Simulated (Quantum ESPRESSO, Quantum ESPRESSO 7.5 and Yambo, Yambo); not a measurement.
# Quasiparticle gap of Sb (buckled honeycomb monolayer) in Yambo

Aim: the G0W0 gap of Sb (buckled honeycomb monolayer) on PBE, step by step.

Method: PBE and many-body steps on it, plane waves, in Quantum ESPRESSO 7.5 and Yambo 5.3.0.

**The experiments to reproduce.**

- Gap 2.21 eV: optical gap from PL emission peak; photoluminescence, 355 nm excitation; monolayer (antimonene on antimony oxide after hydrogen reduction) (“Ultrathin high-κ antimony oxide single crystals”, 2020, pmc:7237679).

Most raw output is cut from this account.

**1. The starting structure**

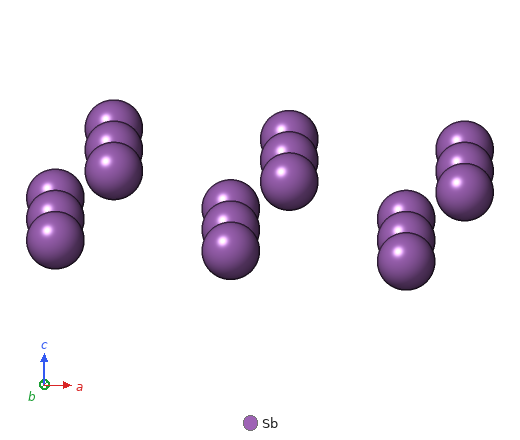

The cell as given, nearly edge on (antimony purple). 3×3×1 cells are drawn.

The cell holds 2 atoms: 2 Sb. Cell: a = 4.127 Å, b = 4.127 Å, c = 14.000 Å, α = 90.0°, β = 90.0°, γ = 120.0°. Vacuum lies along c.

Coordinates:

```cif
data_structure
_symmetry_space_group_name_H-M 'P 1'
_symmetry_Int_Tables_number 1
_cell_length_a 4.1272
_cell_length_b 4.1272
_cell_length_c 14.0000
_cell_angle_alpha 90.000
_cell_angle_beta 90.000
_cell_angle_gamma 120.000
_cell_volume 206.53
loop_
_atom_site_label
_atom_site_type_symbol
_atom_site_fract_x
_atom_site_fract_y
_atom_site_fract_z
_atom_site_occupancy
Sb1 Sb 0.33333 0.66667 0.44158 1
Sb2 Sb 0.66667 0.33333 0.55842 1
```

The structure was relaxed with PBE. The runs that relaxed it are not among those shown. Spin-orbit coupling is left out unless a step names it.

**2. Ground state**

This step: Quantum ESPRESSO 7.5; DFT, PBE, plane waves, norm-conserving pseudopotentials.

The ground-state density comes first.

The input, pw.in:

```
&control
  calculation = 'scf'
  prefix = 'x'
  outdir = 'o'
  pseudo_dir = 'pseudo'
/
&system
  ibrav = 0
  nat = 2
  ntyp = 1
  ecutwfc = 88.0
  nbnd = 28
  force_symmorphic = .true.
/
&electrons
  conv_thr = 1e-10
  electron_maxstep = 80
  mixing_beta = 0.5
/
ATOMIC_SPECIES
  Sb 121.76 Sb.upf
CELL_PARAMETERS angstrom
  4.1272254436 0.0000000001 0.0000000000
  -2.0636127219 3.5742820813 0.0000000000
  0.0000000000 0.0000000000 14.0000000000
ATOMIC_POSITIONS crystal
  Sb 0.3333333333 0.6666666667 0.4415848827
  Sb 0.6666666667 0.3333333333 0.5584151173
K_POINTS automatic
  9 9 1 0 0 0
```

Launch:

```
OMP_NUM_THREADS=1 mpirun -n 4 pw.x -nk 4 -in pw.in > pw.out
```

Run time: 29 s. Hardware: 4 MPI ranks of Arm Neoverse V1, shared host; peak memory 0.73 GiB; 1.9 min of CPU time.

This step gave:

```
total energy               : -13766.5216 eV
gap                        : 1.314 eV
k of the valence top       : 0, 0, 0
k of the conduction bottom : 0, 0.3333, 0
least direct gap           : 1.578 eV
```

The gap is indirect, with the least direct gap 0.26 eV higher.

**3. Bands along the symmetry lines**

The cheap functional maps the bands first; the places of the edges decide which points the dearer methods must see.

The input, pw.in:

```
&control
  calculation = 'bands'
  prefix = 'x'
  outdir = 'o'
  pseudo_dir = 'pseudo'
/
&system
  ibrav = 0
  nat = 2
  ntyp = 1
  ecutwfc = 88.0
  nbnd = 29
  force_symmorphic = .true.
/
&electrons
  conv_thr = 1e-9
  electron_maxstep = 80
  diago_full_acc = .true.
  diago_thr_init = 5e-6
/
ATOMIC_SPECIES
  Sb 121.76 Sb.upf
CELL_PARAMETERS angstrom
  4.1272254436 0.0000000001 0.0000000000
  -2.0636127219 3.5742820813 0.0000000000
  0.0000000000 0.0000000000 14.0000000000
ATOMIC_POSITIONS crystal
  Sb 0.3333333333 0.6666666667 0.4415848827
  Sb 0.6666666667 0.3333333333 0.5584151173
K_POINTS crystal
  25
  0.00000000 0.00000000 0.00000000 1
  0.06250000 0.00000000 0.00000000 1
  0.12500000 0.00000000 0.00000000 1
  0.18750000 0.00000000 0.00000000 1
  0.25000000 0.00000000 0.00000000 1
  0.31250000 0.00000000 0.00000000 1
  0.37500000 0.00000000 0.00000000 1
  0.43750000 0.00000000 0.00000000 1
  0.50000000 0.00000000 0.00000000 1
  0.47916667 0.04166667 0.00000000 1
  0.45833333 0.08333333 0.00000000 1
  0.43750000 0.12500000 0.00000000 1
  0.41666666 0.16666666 0.00000000 1
  0.39583333 0.20833333 0.00000000 1
  0.37500000 0.25000000 0.00000000 1
  0.35416666 0.29166666 0.00000000 1
  0.33333333 0.33333333 0.00000000 1
  0.29166666 0.29166666 0.00000000 1
  0.25000000 0.25000000 0.00000000 1
  0.20833333 0.20833333 0.00000000 1
  0.16666666 0.16666666 0.00000000 1
  0.12500000 0.12500000 0.00000000 1
  0.08333333 0.08333333 0.00000000 1
  0.04166667 0.04166667 0.00000000 1
  0.00000000 0.00000000 0.00000000 1
```

Run time: 16 s. Hardware: 4 MPI ranks; peak memory 0.56 GiB.

Numbers from this step:

```yaml
gap: 1.297 eV
k_of_the_valence_top: 0, 0, 0
k_of_the_conduction_bottom: 0.3125, 0, 0
least_direct_gap: 1.578 eV
```

The gap is 1.297 eV, −0.017 eV from the run before at this level.

The electronic bands at the labelled points (eV, zero at the top of the highest filled band):

| point | band 20 | band 21 | band 22 | band 23 | band 24 | band 25 | band 26 | band 27 |
| --- | --- | --- | --- | --- | --- | --- | --- | --- |
| Γ | -6.29 | -0.57 | 0.00 | 0.00 | 1.58 | 2.79 | 2.79 | 4.42 |
| M | -7.75 | -2.91 | -1.53 | -1.44 | 1.66 | 2.48 | 3.56 | 5.12 |
| K | -8.44 | -3.47 | -1.77 | -1.77 | 1.55 | 3.60 | 3.60 | 6.64 |
| Γ | -6.29 | -0.57 | 0.00 | 0.00 | 1.58 | 2.79 | 2.79 | 4.42 |

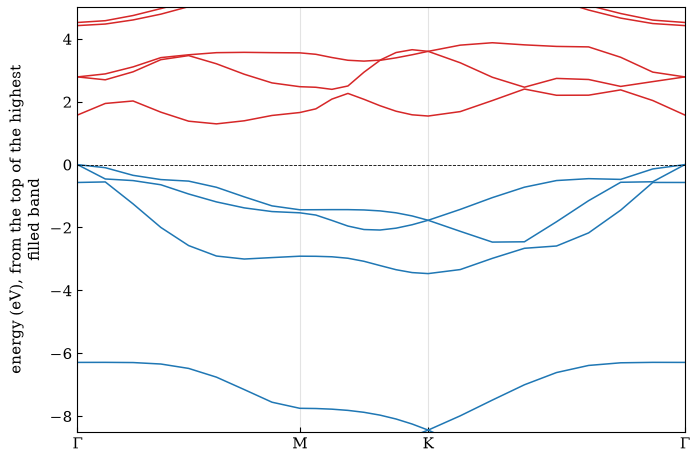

Electronic bands along the path; lines of filled and empty bands in two colours.

**4. Empty states on the mesh, 6×6×1 mesh, 135 bands**

The sums over transitions need many empty states on a uniform mesh; this step solves for them.

The input, pw.in:

```
&control
  calculation = 'nscf'
  prefix = 'x'
  outdir = 'o'
  pseudo_dir = 'pseudo'
/
&system
  ibrav = 0
  nat = 2
  ntyp = 1
  ecutwfc = 88.0
  nbnd = 135
  force_symmorphic = .true.
/
&electrons
  conv_thr = 1e-9
  electron_maxstep = 80
  diago_full_acc = .true.
  diago_thr_init = 5e-6
/
ATOMIC_SPECIES
  Sb 121.76 Sb.upf
CELL_PARAMETERS angstrom
  4.1272254436 0.0000000001 0.0000000000
  -2.0636127219 3.5742820813 0.0000000000
  0.0000000000 0.0000000000 14.0000000000
ATOMIC_POSITIONS crystal
  Sb 0.3333333333 0.6666666667 0.4415848827
  Sb 0.6666666667 0.3333333333 0.5584151173
K_POINTS automatic
  6 6 1 0 0 0
```

The job ended after 51 s (4 MPI ranks; peak memory 1.2 GiB).

Numbers from this step:

```
gap                                                           : 1.314 eV
k of the valence top                                          : 0, 0, 0
k of the conduction bottom                                    : 0, 0.3333, 0
least direct gap                                              : 1.578 eV
k points computed                                             : 7
lowest point of the top converged band, above the valence top : 37.77 eV
```

On this mesh the gap is 1.314 eV.

**5. Conversion and set-up**

This step: Yambo 5.3.0; conversion and set-up on PBE, plane waves, norm-conserving pseudopotentials.

The states are converted to the many-body program's format and the q mesh is built.

Launch:

```
(cd o/x.save; p2y > p2y.log; mv SAVE ../..); yambo > setup.log
```

**6. Screening and self-energy, 6×6×1 mesh, 135 bands, screening to 108.8 eV**

Now the one-shot GW correction: screening in the RPA, then the self-energy of the levels asked for.

This step: G0W0 on PBE, plane waves, norm-conserving pseudopotentials.

The input, gw1.in:

```
HF_and_locXC
gw0
dyson
ppa
em1d
rim_cut
rim_w
RandQpts= 3000000
RandGvec= 100 RL
CUTGeo= "slab z"
RandGvecW= 9 RL
EXXRLvcs= 88 Ry
VXCRLvcs= 352 Ry
Chimod= "HARTREE"
% BndsRnXp
 1 | 135 |
%
NGsBlkXp= 8 Ry
% LongDrXp
 1 | 1 | 0 |
%
% GbndRnge
 1 | 135 |
%
DysSolver= "n"
ExtendOut
PPAPntXp= 27.21138 eV
% QPkrange
 1 | 1 | 22 | 25 |
 3 | 3 | 22 | 25 |
%
```

Launch:

```
OMP_NUM_THREADS=1 mpirun -n 4 yambo -F gw1.in -J gw1 -C gw1 > gw1.log
```

Numbers from this step:

```
G0W0 gap on the points computed              : 2.114 eV
starting gap on the mesh                     : 1.314 eV
k of the valence top                         : 0, 0, 0
k of the conduction bottom                   : 0, 0.3333, 0
least direct G0W0 gap on the computed points : 2.615 eV
Z at the valence top                         : 0.7337
Z at the conduction bottom                   : 0.7388
```

The gap on the mesh goes from 1.31 eV to 2.11 eV, a correction of +0.80 eV.

Limits: finite bands, cutoff and mesh; no spin-orbit coupling. v1 is the top filled band, c1 the lowest empty one. Levels before and after the correction, in eV, zero at the valence-band top of each column:

|  | conduction bottom | valence top |
| --- | --- | --- |
| Kohn-Sham | 1.31 | 0.00 |
| G0W0 | 2.11 | 0.00 |

|  | level | energy (eV) |
| --- | --- | --- |
| Kohn-Sham | Γ v2-v1 | 0.000 |
| Kohn-Sham | Γ c1 | 1.578 |
| Kohn-Sham | Γ c2 | 2.790 |
| Kohn-Sham | (0 0.333 0) v2 | -1.257 |
| Kohn-Sham | (0 0.333 0) v1 | -0.815 |
| Kohn-Sham | (0 0.333 0) c1 | 1.314 |
| Kohn-Sham | (0 0.333 0) c2 | 3.097 |
| G0W0 | Γ v2-v1 | 0.000 |
| G0W0 | Γ c1 | 2.615 |
| G0W0 | Γ c2 | 3.840 |
| G0W0 | (0 0.333 0) v2 | -1.372 |
| G0W0 | (0 0.333 0) v1 | -1.002 |
| G0W0 | (0 0.333 0) c1 | 2.114 |
| G0W0 | (0 0.333 0) c2 | 3.969 |

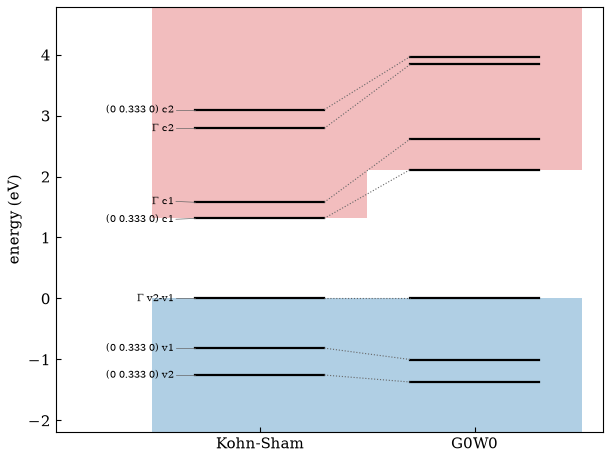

Levels before and after the correction. Shaded: valence and conduction bands.

**7. Where the time went**

Times are wall times on the hardware named with each run, good to a factor of about two.

| step | time | memory (GiB) |
| --- | --- | --- |
| ground state | 29 s | 0.73 |
| bands along the symmetry lines | 16 s | 0.56 |
| empty states on the mesh | 51 s | 1.2 |

**8. Outcome**

```yaml
pbe_gap: 1.30 eV, indirect
g0w0_gap_on_the_mesh: 2.11 eV
gw_settings: 6×6×1 mesh, 135 bands, screening to 108.8 eV, Godby-Needs plasmon pole
known_limits: not at the basis limit; no spin-orbit coupling
```

**Reading.** G0W0 moves the gap on the mesh from 1.31 eV to 2.11 eV (+0.80 eV), with Z of 0.73 and 0.74 at the edges. Only 2 of the mesh's irreducible points were corrected, so a valley elsewhere could overtake. The dearest step here is «screening and self-energy». Against experiment, by G0W0@PBE: the direct gap of 2.62 eV lies +0.41 eV from the measured 2.21 eV (exciton, 2020). An exciton line or allowed optical edge lies below the quasiparticle gap by the binding energy; a forbidden edge can push the onset above it. The computed sheet is free-standing; a substrate or cover screens it further and lowers both gap and binding, while the exciton line moves little. The calculation has static nuclei and no excitons; a measured gap holds zero-point and thermal motion, which mostly lowers it. Bands and cutoff are finite, so the gap is not at the basis limit. The miss can reach some tenths of an eV and take either sign; the mesh is an error of its own. In the G0W0 run levels were corrected at 2 k points alone, so a gap called «on the mesh» is the least over those, and an edge elsewhere would be missed. The many-body steps are scalar-relativistic: spin-orbit coupling is not in them.

[Paths, hosts, dates, memory and timing lines, banners, echoed tables and standing remarks are left out of the program output.]

[Logs are printed without paths, hosts, clocks, repeated set-up lines and the standing remarks that a program may print on its own settings, such as how far it seeks lower states.]

[Runs of the session that timed out or met a known fault of the program may be left out.]

[Hosts, paths, dates, database ids (printed as entryN), source tags and the programs' standing remarks are cut or masked in the printed files.]
